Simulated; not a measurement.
System: YbI2, space group P6/mmm, 3 atoms in the cell.

```cif
data_structure
_symmetry_space_group_name_H-M 'P 1'
_symmetry_Int_Tables_number 1
_cell_length_a 5.8230
_cell_length_b 5.8230
_cell_length_c 3.9099
_cell_angle_alpha 90.000
_cell_angle_beta 90.000
_cell_angle_gamma 120.000
_cell_volume 114.81
loop_
_atom_site_label
_atom_site_type_symbol
_atom_site_fract_x
_atom_site_fract_y
_atom_site_fract_z
_atom_site_occupancy
Yb1 Yb 0.00000 0.00000 0.00000 1
I1 I 0.33333 0.66667 0.50000 1
I2 I 0.66667 0.33333 0.50000 1
```

Level of theory: DFT PBE, scalar-relativistic, plane waves, PAW, no spin polarisation, 12×12×10 k mesh, 420 eV cutoff, Gaussian smearing of 0.1 eV.

Predict the main features of the band structure. The path is Γ–M–K–Γ–A–L–H–A|L–M|H–K.

A metal: 2 bands cross the Fermi level along this path. The last band that the electron count would fill rises to 0.15 eV above the Fermi level at H, leaving holes there, and the next band dips to 0.30 eV below it at Γ, holding electrons: an overlap of 0.44 eV, small enough to call it a semimetal. At Γ the nearest levels lie 0.30 eV below and 1.70 eV above the Fermi level. 5 bands within 1.5 eV of the Fermi level are narrower than 0.3 eV along the path; they lie between −0.4 and −0.3 eV and signal localised states.

The structure is an invented one, so it need not be a known or stable phase. Spin-orbit coupling is left out, which matters for Yb.

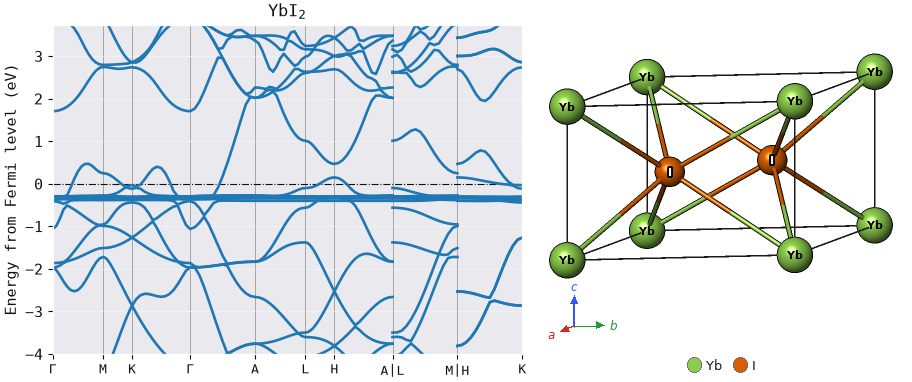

Band structure, beside the structure. Energies are counted from the Fermi level.

The PBE single point behind this (3 atoms in its input) took 91 s of wall time on one thread of Intel Xeon Platinum 8488C (Sapphire Rapids), with a peak memory of 0.79 GiB. The command was `dft run input.yaml --threads 1 --pin off --max-ram 2048MiB --backend cpu --events-out ev --progress --plain --runs-dir out`. The host was shared, so the time is rough. The program was a development build.
